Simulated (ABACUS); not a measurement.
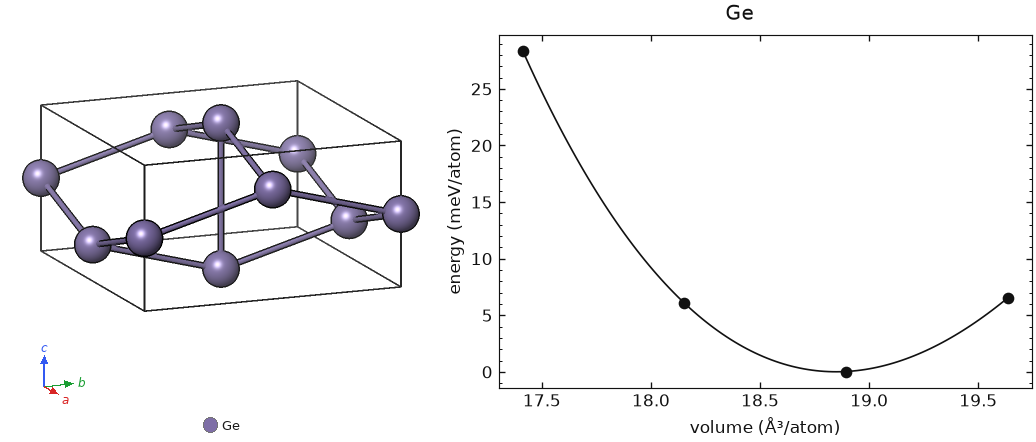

Plotted: energy against volume for Ge, space group I4_1/amd (No. 141). The conventional cell is drawn beside the plot.

Structure:
```yaml
crystal:
  lattice:
    - [-2.57449, 2.57449, 1.39741]
    - [2.57449, -2.57449, 1.39741]
    - [2.57449, 2.57449, -1.39741]
  atoms:
    - { symbol: Ge, position: [0.50000, 0.50000, 0.00000] }
    - { symbol: Ge, position: [0.25000, 0.75000, 0.50000] }
```

Method: DFT in plane waves or numerical atomic orbitals with pseudopotentials, no spin polarisation; energies at scaled volumes of the given cell, shape and fractions fixed, counted from the fit's minimum, third-order Birch-Murnaghan fit (ABACUS 3.10.1). Level: TPSS.

- k mesh: 7×7×7
- occupations: Fermi–Dirac
- smearing width: 0.05 eV
- potentials: SG15 ONCV 1.2 PBE
- wave cutoff: 1238 eV
- density cutoff: 4952 eV
- program settings: basis pw

This calculation gives: equilibrium volume 18.85 Å³/atom and bulk modulus 69.7 GPa.

Now the level changes from TPSS to M06-L. What happens?

The equilibrium volume falls from 18.85 to 18.46 Å³/atom (−2.1 %) and the bulk modulus falls from 69.7 to 66.0 GPa (−5.3 %).

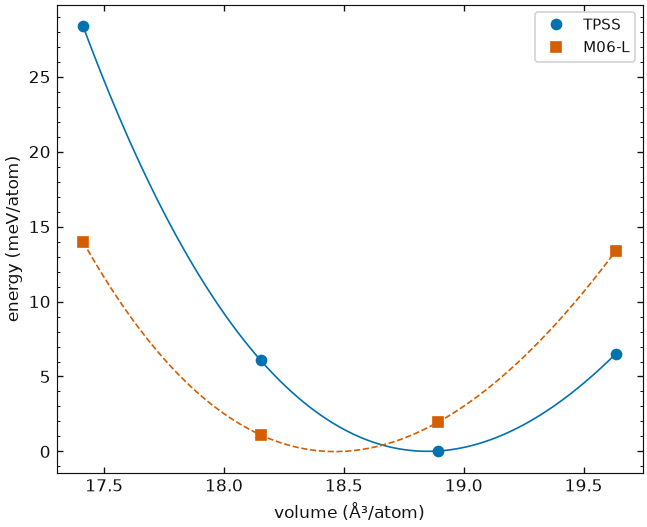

The two results together.

For both, limits of the calculation: shape and atomic fractions are frozen while scaling, which makes layered, chain and framework solids too stiff.

V0 and the bulk modulus come from third-order Birch–Murnaghan fits.

Wall time of the runs with 2 atoms in the input, where recorded: TPSS equation of state (5 runs), 22 to 89 s each on 4 MPI ranks of AMD EPYC 9R45 (Zen 5); M06-L equation of state (4 runs), 58 to 74 s each on 4 MPI ranks of Intel Xeon Platinum 8488C (Sapphire Rapids). Launch command of the longest: `OMP_NUM_THREADS=1 mpirun -np 4 abacus > log`. The times give a sense of scale, and aren't a controlled comparison. The hosts were shared with other jobs, which can slow a run.
